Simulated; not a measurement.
# Atomic motion in the optical modes of Ba₂H₃I

Ba₂H₃I in the trigonal space group P3̄m1; a = 4.429 Å and c = 7.915 Å. The arrows show how the atoms move in two of the vibrations at the zone centre; half a period later all arrows turn round. Modes computed with PBEsol by linear response (a plane-wave cutoff of 980 eV and 6 × 6 × 4 k-points), at the computed lattice constants.

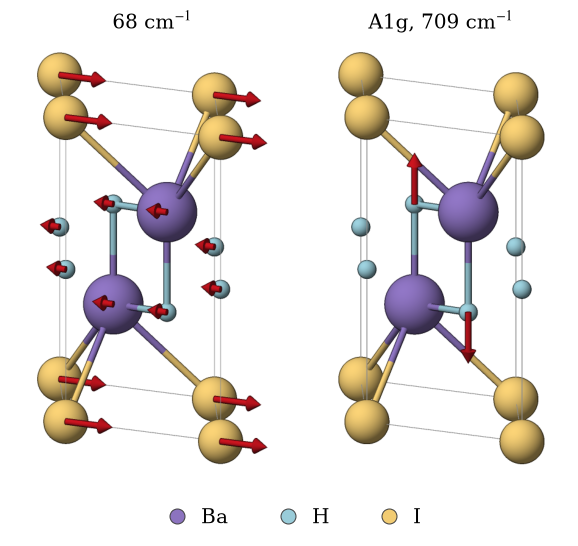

The mode at 68 cm⁻¹ is twofold, so the motion can also point elsewhere; in it I has 69 % of the kinetic energy. The A1g mode at 709 cm⁻¹: only H atoms move.

The run says nothing on whether this crystal structure is the stable one.

Cost of the run (DFPT phonons, PBEsol, Ba2H3I, 6 atoms, k-mesh 6×6×4, cutoff 979.6 eV): 4.7 min of wall time on 4 threads of Arm Neoverse N1, shared host.
